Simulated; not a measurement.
# EuVO₄: crystal structure

EuVO₄, tetragonal, space group I4₁/a (No. 88); a = 5.045 Å and c = 11.236 Å. Cell and atoms were relaxed with PBEsol with D3(BJ) dispersion.

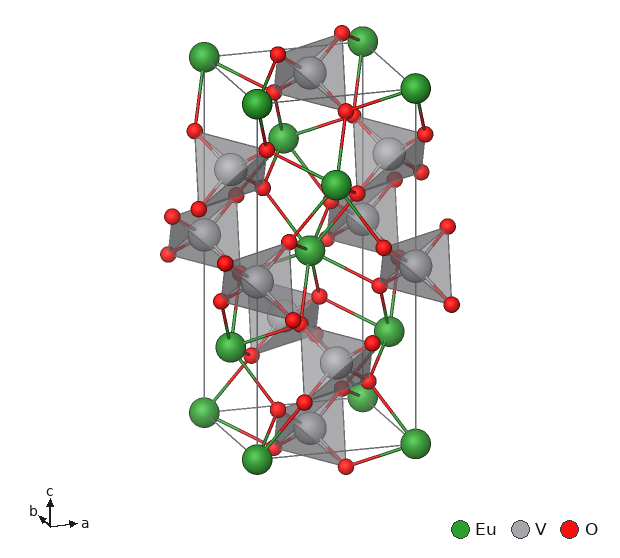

The V atoms sit inside the shaded polyhedra. Thin lines mark the conventional cell. Atoms beyond the cell are drawn where they complete the neighbours of those inside.

Around each Eu lie eight O, 2.38–2.39 Å away. Each V has four O neighbours, 1.72 Å away, at the corners of a tetrahedron. No two VO₄ tetrahedra have an atom in common. Each O is bound to two Eu and one V. Taken together, the bonds run through the whole crystal in three dimensions.

The conventional cell holds 4 formula units in 286.0 Å³, which makes a density of 6.20 g/cm³.

The run (cell relaxation, PBEsol+D3(BJ), spin-polarised, EuVO4, 12 atoms, k-mesh 6×6×6, cutoff 420 eV) took 3.3 min on 8 threads of Arm Neoverse N1, shared host.
